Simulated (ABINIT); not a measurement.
# Electron bands of SnO₂

Cassiterite (SnO₂), tetragonal, space group P4₂/mnm (No. 136), with a = 4.738 Å and c = 3.187 Å. The plot shows bands computed with LDA in ABINIT (a plane-wave cutoff of 1143 eV). Dots are the computed points. Zero is the top of the valence band.

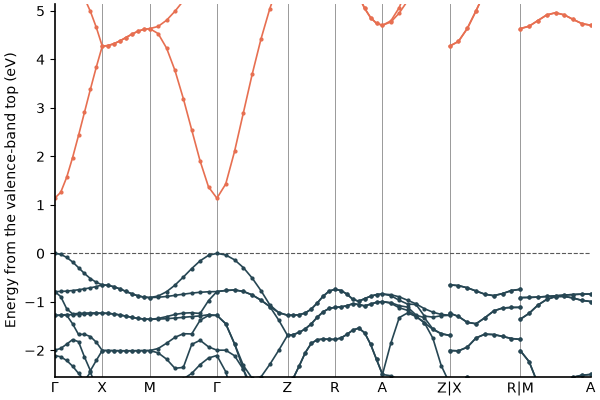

Both band edges lie at Γ on this path. The smallest gap on the path, 1.14 eV, is a vertical one to within 0.01 eV. Gaps from LDA tend to fall short of measured ones, often by a third or more. The run leaves out spin–orbit coupling, which for Sn splits and shifts bands noticeably.

| point | highest filled (eV) | lowest empty (eV) | difference (eV) |
| --- | --- | --- | --- |
| Γ | 0.00 | 1.14 | 1.14 |
| X | −0.65 | 4.27 | 4.92 |
| M | −0.91 | 4.63 | 5.55 |
| Z | −1.28 | 6.00 | 7.27 |
| R | −0.74 | 6.26 | 7.00 |
| A | −0.84 | 4.70 | 5.54 |

Some of these levels lie outside the frame of the plot.

Wall times in the study that this comes from, which may hold more runs than are used here (ABINIT, LDA, SnO2, 6 atoms, cutoff 42 Ha), all on 4 MPI ranks of Arm Neoverse V1, shared host:

| run | k-mesh | wall time |
| --- | --- | --- |
| SCF | 4×4×6 | 72 s |
| bands | – | 87 s |

Each time is that of one step. Some steps read the files of earlier runs, which need not all be listed here.
